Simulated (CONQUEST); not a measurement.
## Single-point calculation of ZnS

ZnS (P1, 16 atoms in the cell), computed with Kohn-Sham DFT of a periodic cell, PBE, PseudoDojo NC PBE, no spin polarisation (CONQUEST 1.3).

The structure derives from an entry of the Crystallography Open Database. It belongs to a series of runs on one base structure; here: atoms moved at random by about 0.05 A.

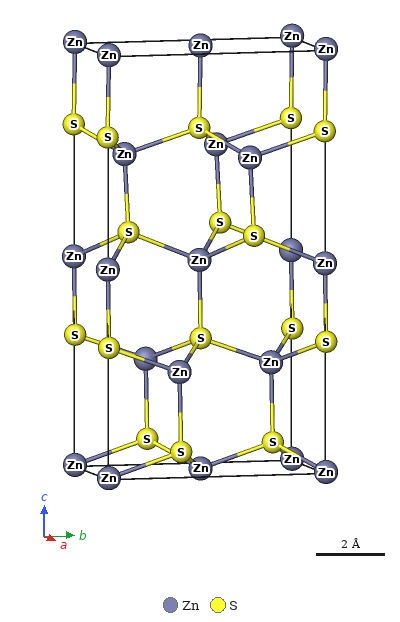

**Figure 1.** The structure as given in the input (ball-and-stick view of the cell of the calculation, seen slightly off an axis). Near neighbours in the crystal (not all of them lie inside the picture): Zn has 4 S at 2.26 to 2.44 Å; S has 4 Zn at 2.26 to 2.44 Å.

## Input file
```
IO.Title ZnS
IO.Coordinates coords.dat
IO.FractionalAtomicCoords T
IO.Iprint 2
IO.Iprint_init 1
General.NumberOfSpecies 2
General.PseudopotentialType hamann
AtomMove.TypeOfRun static
AtomMove.FullStress T
Grid.GridCutoff 120
DM.SolutionMethod diagon
Diag.MPMesh T
Diag.GammaCentred T
Diag.MPMeshX 5
Diag.MPMeshY 3
Diag.MPMeshZ 2
Diag.kT 0.00183747
minE.SCTolerance 1e-6
Basis.MultisiteSF T
Multisite.LFD T
Multisite.Smear T
SC.MaxIters 100
IO.AtomChargeOutput T
SC.KerkerPreCondition T
SC.KerkerFactor 0.3
SC.LinearMixingFactor 0.3
%block ChemicalSpeciesLabel
1 65.390 Zn
2 32.070 S
%endblock
%block Zn
Atom.NumberOfSupports 10
Atom.MultisiteRange 10
Atom.LFDRange 10
%endblock
%block S
Atom.NumberOfSupports 4
Atom.MultisiteRange 10
Atom.LFDRange 10
%endblock
```

Command:
```bash
Conquest
```

## Log
```
Simulation cell dimensions:     7.2239 a0 x    12.5121 a0 x    23.6594 a0

      Atomic coordinates (a0)
         Atom         X         Y         Z  Species
            1    0.0534    4.0993    5.9178        1
            2    3.6653   10.3554    5.9178        1
            3    3.5978    1.9221   17.7922        1
            4    7.2098    8.1782   17.7922        1
            5    0.0100   12.4897   11.7538        1
            6    3.6219    6.2336   11.7538        1
            7    3.5756    6.3099    0.0813        1
            8    7.1875    0.0538    0.0813        1
            9    3.5692   10.4749    1.4320        2
           10    7.1811    4.2188    1.4320        2
           11    3.5834    2.1593   13.4106        2
           12    7.1954    8.4154   13.4106        2
           13    3.5137    6.3343    7.3616        2
           14    7.1256    0.0782    7.3616        2
           15    0.0565   12.4661   19.1506        2
           16    3.6684    6.2101   19.1506        2

         Monkhorst-Pack mesh:   5 x   3 x   2 gamma-centred
        This calculation includes non-local pseudopotentials,
         with a maximum core radius of      6.25288158

    Job title: ZnS
    Job to be run: static calculation

    Ground state search:
      Support functions represented with PAO basis
      Multi-site SFs used with local filter diagonalisation
      Non-spin-polarised electrons
      Solving for the K matrix using diagonalisation
      Using Fermi-Dirac smearing

    Integration grid size:     36 x   64 x  120

    Integration grid spacing:  0.201 a0 x 0.196 a0 x 0.197 a0

    Number of species:  2
    --------------------------------------------------------
    |   #  mass (au)  Charge (e)  SF Rad (a0)  NSF  Label  |
    --------------------------------------------------------
    |   1     65.390      20.000       16.253   10  Zn     |
    |   2     32.070       6.000       16.083    4  S      |
    --------------------------------------------------------

          PAOs are contracted to multi-site support functions
          SCF tolerance:                 0.00000100
          SCF iterations:               100

    The functional used will be GGA PBE96

           radial cut-off to be used is taken to be max PAO cut-off radius for this species:    6.252882

           greatest ang. mom. for making density from PAOs:  2

           radial cut-off to be used is taken to be max PAO cut-off radius for this species:    6.083497

           greatest ang. mom. for making density from PAOs:  2
    Minimum blocs/proc is     4320. Maximum blocs/proc is     4320
    set_atom_dens: In set_atomic_density, electrons :     208.000000000000
 matrix_size & matrix_size_padH =          112         112
    Init_SFcoeff: Time for making initial multi-site SF coeffficients:        2707.71420700 ms

    Screened ion int: energy:   -1508.221010428626 Ha

    new_SC_potl: Starting.  Tolerance:  0.10000E-05

    PulayMixSC: Starting Pulay mixing, A_up =  0.300 A_dn =  0.300
    PulayMixSC: Spin non-polarised calculation.
    PulayMixSC: with Kerker preconditioning, q0 =  0.300
    Init_SFcoeff: Time for making initial multi-site SF coeffficients:        2270.45275700 ms
          Harris-Foulkes Energy            :     -1761.049820885315739 Ha
          (TS=0 as O(N) or entropic contribution is negligible)
          DFT Total Energy                 :     -1760.693394974160128 Ha
          Total number of electrons        :       207.999999999998721
    PulayMixSC: Pulay iteration     1 residual:              0.11080E-02
    Init_SFcoeff: Time for making initial multi-site SF coeffficients:        2274.44458000 ms
          Harris-Foulkes Energy            :     -1760.997519907959941 Ha
          (TS=0 as O(N) or entropic contribution is negligible)
          DFT Total Energy                 :     -1760.763830104441922 Ha
          Total number of electrons        :       208.000046739086770
    PulayMixSC: Pulay iteration     2 residual:              0.89027E-03
    Init_SFcoeff: Time for making initial multi-site SF coeffficients:        2269.71818100 ms
          Harris-Foulkes Energy            :     -1760.903230502356337 Ha
          (TS=0 as O(N) or entropic contribution is negligible)
          DFT Total Energy                 :     -1760.889592997566979 Ha
          Total number of electrons        :       208.000189949366160
    PulayMixSC: Pulay iteration     3 residual:              0.31653E-03
    Init_SFcoeff: Time for making initial multi-site SF coeffficients:        2246.01505200 ms
          Harris-Foulkes Energy            :     -1760.898575280936257 Ha
          (TS=0 as O(N) or entropic contribution is negligible)
          DFT Total Energy                 :     -1760.896428504245478 Ha
          Total number of electrons        :       208.000176607556057
    PulayMixSC: Pulay iteration     4 residual:              0.12505E-03
    Init_SFcoeff: Time for making initial multi-site SF coeffficients:        2283.44130400 ms
          Harris-Foulkes Energy            :     -1760.898639503289132 Ha
          (TS=0 as O(N) or entropic contribution is negligible)
          DFT Total Energy                 :     -1760.896638653694936 Ha
          Total number of electrons        :       208.000151495895580
    PulayMixSC: Pulay iteration     5 residual:              0.65547E-04
    Init_SFcoeff: Time for making initial multi-site SF coeffficients:        2281.05830300 ms
          Harris-Foulkes Energy            :     -1760.898488652322385 Ha
          (TS=0 as O(N) or entropic contribution is negligible)
          DFT Total Energy                 :     -1760.897006007156961 Ha
          Total number of electrons        :       208.000168188244629
    PulayMixSC: Pulay iteration     6 residual:              0.30134E-04
    Init_SFcoeff: Time for making initial multi-site SF coeffficients:        2249.27264600 ms
          Harris-Foulkes Energy            :     -1760.898457260970872 Ha
          (TS=0 as O(N) or entropic contribution is negligible)
          DFT Total Energy                 :     -1760.897109819296475 Ha
          Total number of electrons        :       208.000168376182444
    PulayMixSC: Pulay iteration     7 residual:              0.25424E-04
    Init_SFcoeff: Time for making initial multi-site SF coeffficients:        2484.97799400 ms
          Harris-Foulkes Energy            :     -1760.898397580353048 Ha
          (TS=0 as O(N) or entropic contribution is negligible)
          DFT Total Energy                 :     -1760.897336061480473 Ha
          Total number of electrons        :       208.000163244253343
    PulayMixSC: Pulay iteration     8 residual:              0.15263E-04
    Init_SFcoeff: Time for making initial multi-site SF coeffficients:        2978.03431200 ms
          Harris-Foulkes Energy            :     -1760.898392245503373 Ha
          (TS=0 as O(N) or entropic contribution is negligible)
          DFT Total Energy                 :     -1760.897482226504053 Ha
          Total number of electrons        :       208.000163827988331
    PulayMixSC: Pulay iteration     9 residual:              0.13357E-04
    Init_SFcoeff: Time for making initial multi-site SF coeffficients:        2384.46152600 ms
          Harris-Foulkes Energy            :     -1760.898377633757036 Ha
          (TS=0 as O(N) or entropic contribution is negligible)
          DFT Total Energy                 :     -1760.897571929907826 Ha
          Total number of electrons        :       208.000164175614856
    PulayMixSC: Pulay iteration    10 residual:              0.12277E-04
    Init_SFcoeff: Time for making initial multi-site SF coeffficients:        2294.62870400 ms
          Harris-Foulkes Energy            :     -1760.898293028821854 Ha
          (TS=0 as O(N) or entropic contribution is negligible)
          DFT Total Energy                 :     -1760.897787091842474 Ha
          Total number of electrons        :       208.000164075380866
    PulayMixSC: Pulay iteration    11 residual:              0.91986E-05
    Init_SFcoeff: Time for making initial multi-site SF coeffficients:        2983.43253400 ms
          Harris-Foulkes Energy            :     -1760.898275931694343 Ha
          (TS=0 as O(N) or entropic contribution is negligible)
          DFT Total Energy                 :     -1760.897857891422063 Ha
          Total number of electrons        :       208.000163831577424
    PulayMixSC: Pulay iteration    12 residual:              0.84139E-05
    Init_SFcoeff: Time for making initial multi-site SF coeffficients:        2266.00959100 ms
          Harris-Foulkes Energy            :     -1760.898259040820903 Ha
          (TS=0 as O(N) or entropic contribution is negligible)
          DFT Total Energy                 :     -1760.897930676539318 Ha
          Total number of electrons        :       208.000163977918646
    PulayMixSC: Pulay iteration    13 residual:              0.76430E-05
    Init_SFcoeff: Time for making initial multi-site SF coeffficients:        2380.96974300 ms
          Harris-Foulkes Energy            :     -1760.898225991094932 Ha
          (TS=0 as O(N) or entropic contribution is negligible)
          DFT Total Energy                 :     -1760.898046842620261 Ha
          Total number of electrons        :       208.000164674311748
    PulayMixSC: Pulay iteration    14 residual:              0.61557E-05
    Init_SFcoeff: Time for making initial multi-site SF coeffficients:        2250.96784100 ms
          Harris-Foulkes Energy            :     -1760.898186795378251 Ha
          (TS=0 as O(N) or entropic contribution is negligible)
          DFT Total Energy                 :     -1760.898147737926138 Ha
          Total number of electrons        :       208.000163944856951
    PulayMixSC: Pulay iteration    15 residual:              0.37063E-05
    Init_SFcoeff: Time for making initial multi-site SF coeffficients:        2242.18040500 ms
          Harris-Foulkes Energy            :     -1760.898185875209947 Ha
          (TS=0 as O(N) or entropic contribution is negligible)
          DFT Total Energy                 :     -1760.898157710409578 Ha
          Total number of electrons        :       208.000163931801097
    PulayMixSC: Pulay iteration    16 residual:              0.33006E-05
    Init_SFcoeff: Time for making initial multi-site SF coeffficients:        2242.52054200 ms
          Harris-Foulkes Energy            :     -1760.898190317239369 Ha
          (TS=0 as O(N) or entropic contribution is negligible)
          DFT Total Energy                 :     -1760.898181445755199 Ha
          Total number of electrons        :       208.000164202151950
    PulayMixSC: Pulay iteration    17 residual:              0.21563E-05
    Init_SFcoeff: Time for making initial multi-site SF coeffficients:        2259.72023300 ms
          Harris-Foulkes Energy            :     -1760.898189362865196 Ha
          (TS=0 as O(N) or entropic contribution is negligible)
          DFT Total Energy                 :     -1760.898184022896658 Ha
          Total number of electrons        :       208.000164182390733
    PulayMixSC: Pulay iteration    18 residual:              0.15057E-05
    Init_SFcoeff: Time for making initial multi-site SF coeffficients:        2252.25803600 ms
          Harris-Foulkes Energy            :     -1760.898189003363996 Ha
          (TS=0 as O(N) or entropic contribution is negligible)
          DFT Total Energy                 :     -1760.898184618826235 Ha
          Total number of electrons        :       208.000164111855753
    PulayMixSC: Pulay iteration    19 residual:              0.12683E-05
    Init_SFcoeff: Time for making initial multi-site SF coeffficients:        2248.37726400 ms
          Harris-Foulkes Energy            :     -1760.898189553556222 Ha
          (TS=0 as O(N) or entropic contribution is negligible)
          DFT Total Energy                 :     -1760.898186091919797 Ha
          Total number of electrons        :       208.000164026696211
    PulayMixSC: Pulay iteration    20 residual:              0.94153E-06
    PulayMixSC: Reached SCF tolerance of  0.94153E-06 after     20 iterations
      | Number of electrons      =       208.000164
      |* band energy as 2Tr[K.H] =      -284.413916271642393 Ha
      |  screened ion-ion energy =     -1508.221010428625959 Ha
      |  Ha correction           =         9.975056131207230 Ha
      |  XC correction           =        21.761564700103893 Ha
      |* Harris-Foulkes energy   =     -1760.898189553556222 Ha
      |* DFT total energy        =     -1760.898186091919797 Ha
      |  estimated accuracy      =        -0.000003461636425 Ha

    force: Forces on atoms (Ha/a0)
    force:  Atom   X              Y              Z
    force:     1  -0.0113770510   0.0107577229  -0.0055881286
    force:     2  -0.0113770510   0.0107577229  -0.0055881286
    force:     3   0.0076707538   0.0103699958  -0.0039833841
    force:     4   0.0076707538   0.0103699958  -0.0039833841
    force:     5  -0.0026667269   0.0074356178   0.0117233563
    force:     6  -0.0026667269   0.0074356178   0.0117233563
    force:     7   0.0026403761  -0.0028832128  -0.0138673462
    force:     8   0.0026403761  -0.0028832128  -0.0138673462
    force:     9   0.0010083761   0.0000206276   0.0064160257
    force:    10   0.0010083761   0.0000206276   0.0064160257
    force:    11   0.0016699346  -0.0058435793  -0.0134695312
    force:    12   0.0016699346  -0.0058435793  -0.0134695312
    force:    13   0.0084242699  -0.0106526966   0.0009737727
    force:    14   0.0084242699  -0.0106526966   0.0009737727
    force:    15  -0.0072525814  -0.0074645212   0.0150753034
    force:    16  -0.0072525814  -0.0074645212   0.0150753034

    force: Maximum force :        0.01507530(Ha/a0) on atom        16 in z direction
    force: Force Residual:        0.01435091 Ha/a0
    force: Total stress:         -4.32319654    -0.71478714    -0.12155943 GPa
                            -0.71532542    -5.03562438     0.78929713
                            -0.12089440     0.78895413    -3.55701385
    force: Average pressure:      4.30527826 GPa

    force: Finished force
    get_E_and_F: Change in energy during last step of electronic optimisation: -0.55019E-06

    BIBLIOGRAPHY: Please consider citing the following references in the conquest.bib file

    CONQUEST:         Bowler2002pt, Miyazaki2004, Nakata2020
    Basis:            Bowler2019, Nakata2014, Nakata2015
    DM:               Bowler:2006xr
    Pseudopotentials: Hamann2013, Bowler2019
    XC functional:    Perdew1996
```

## File coords.dat
```
    7.2238560566     0.0000000000     0.0000000000
    0.0000000000    12.5120857164     0.0000000000
    0.0000000000     0.0000000000    23.6593710803
16
  0.0073930000   0.3276290000   0.2501230000 1 T T T
  0.5073930000   0.8276290000   0.2501230000 1 T T T
  0.4980500000   0.1536210000   0.7520140000 1 T T T
  0.9980500000   0.6536210000   0.7520140000 1 T T T
  0.0013865000   0.9982075000   0.4967920000 1 T T T
  0.5013865000   0.4982075000   0.4967920000 1 T T T
  0.4949655000   0.5043025000   0.0034370000 1 T T T
  0.9949655000   0.0043025000   0.0034370000 1 T T T
  0.4940820000   0.8371790000   0.0605250000 2 T T T
  0.9940820000   0.3371790000   0.0605250000 2 T T T
  0.4960555000   0.1725805000   0.5668200000 2 T T T
  0.9960555000   0.6725805000   0.5668200000 2 T T T
  0.4864040000   0.5062530000   0.3111510000 2 T T T
  0.9864040000   0.0062530000   0.3111510000 2 T T T
  0.0078200000   0.9963260000   0.8094300000 2 T T T
  0.5078200000   0.4963260000   0.8094300000 2 T T T
```

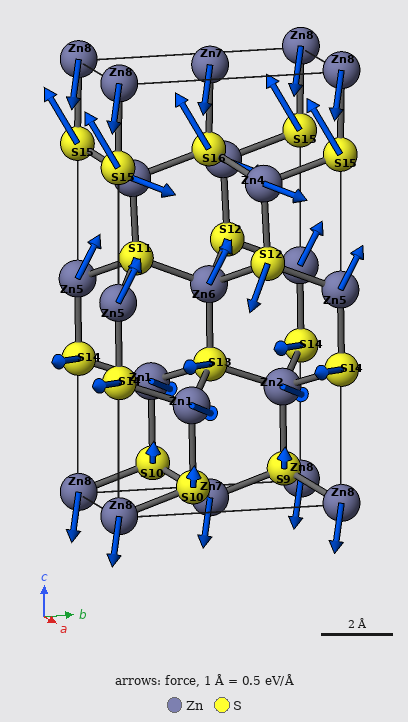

**Figure 2.** Forces on the atoms as blue arrows (ball-and-stick view of the cell of the calculation, seen slightly off an axis; atoms are numbered from 1 in the order of the input). The largest act on S15, S16 (0.94 eV/Å); Zn1, Zn2 (0.85 eV/Å); S11, S12 (0.76 eV/Å); Zn7, Zn8 (0.74 eV/Å), among others. The geometry is not a stationary point of this energy.

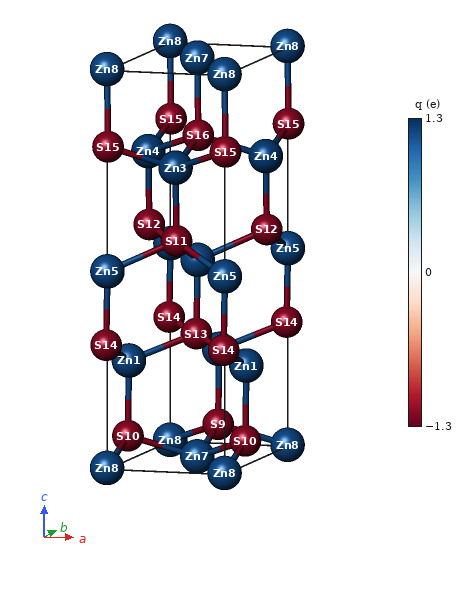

**Figure 3.** Mulliken charges, as the colour of each atom (ball-and-stick view of the cell of the calculation, seen slightly off an axis; atoms are numbered from 1 in the order of the input). By element: Zn +1.18 to +1.21 and S −1.20 to −1.18 e.

## Key numbers

| quantity | value |
| --- | --- |
| outcome | converged |
| space group (tolerance 0.01 Å) | P1 (1) |
| electrons treated | 208 |
| free energy | −47916.4808 eV |
| Fermi energy | −4.289 eV |
| gap on the k-point mesh | 2.20 eV |
| pressure | 4.31 GPa |
| largest force (length of the vector) | 0.942 eV/Å |
| hardware | 1 thread of Intel Xeon @ 2.50GHz (Skylake/Cascade Lake), 64 GiB of memory available, shared host |
| wall time | 7.2 min |
| peak memory | 1.7 GiB |
